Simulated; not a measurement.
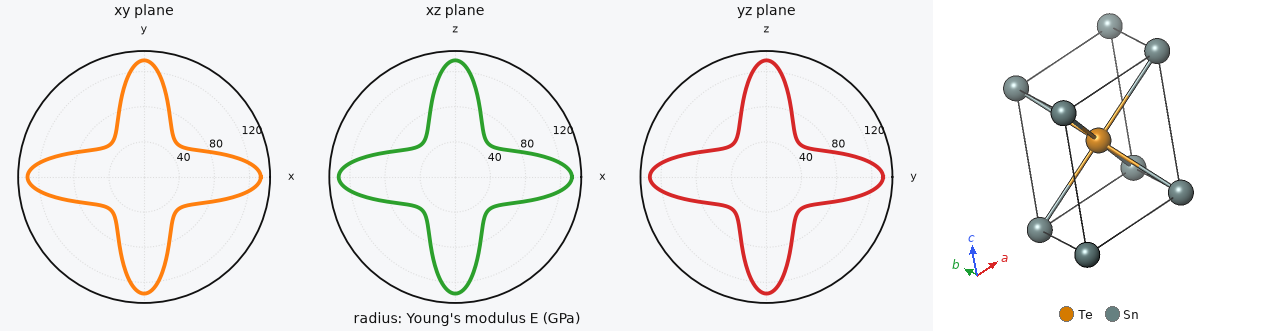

Method: all-electron LAPW DFT, no spin polarisation; elastic constants in Voigt order on the axes of the given cell. Level: PBEsol.

k mesh 5×5×5; occupations Fermi–Dirac; smearing width 0.05 eV; potentials all electron LAPW, scalar relativistic; wave cutoff 201.2 eV; density cutoff 804.9 eV; program settings basis error eV/atom 0.001.

Starting cell:
```xyz
2
Lattice="0.0000 3.1509 3.1509 3.1509 0.0000 3.1509 3.1509 3.1509 0.0000" Properties=species:S:1:pos:R:3 pbc="T T T"
Te    3.1509    3.1509    3.1509
Sn    0.0000    0.0000    0.0000
```

Caption: Young's modulus as a function of direction in the xy, xz and yz planes for SnTe, space group Fm-3m (No. 225). The cell is drawn beside the plot.

Over all directions E runs from 45 to 133 GPa, a ratio of 3.0, a strong anisotropy. E is 133 GPa along x, y and z alike, and 45 GPa along the body diagonal x + y + z. The Hill averages are K = 44 GPa and G = 30 GPa; K/G = 1.47.

Input file:
```
crystal:
  lattice:
    - [0.0, 3.15085, 3.15085]
    - [3.15085, 0.0, 3.15085]
    - [3.15085, 3.15085, 0.0]
  atoms:
    - { symbol: Te, position: [0.5, 0.5, 0.5] }
    - { symbol: Sn, position: [0.0, 0.0, 0.0] }
kpoints:
  mp_grid: { grid: [5, 5, 5] }
scf:
  occupations: { method: fermi_dirac, width: 0.05 }
hamiltonian:
  xc: pbesol
  pseudopotentials: { kind: all_electron, lapw: { basis_error: 0.001 } }
output:
  forces: true
  stress: true
elastic:
  mode: relaxed_ion
  stencil: two_point
```

Run as:
```bash
dft run input.yaml --threads 1 --pin off --max-ram 3072MiB --backend cpu --events-out ev --progress --plain --runs-dir out
```

Timing: the PBEsol elastic-constant run behind this (2 atoms in its input) needed 30 s (wall time) on one thread of Arm Neoverse V1, with a peak memory of 0.31 GiB. The host was shared, so the time is rough. The program was a development build.
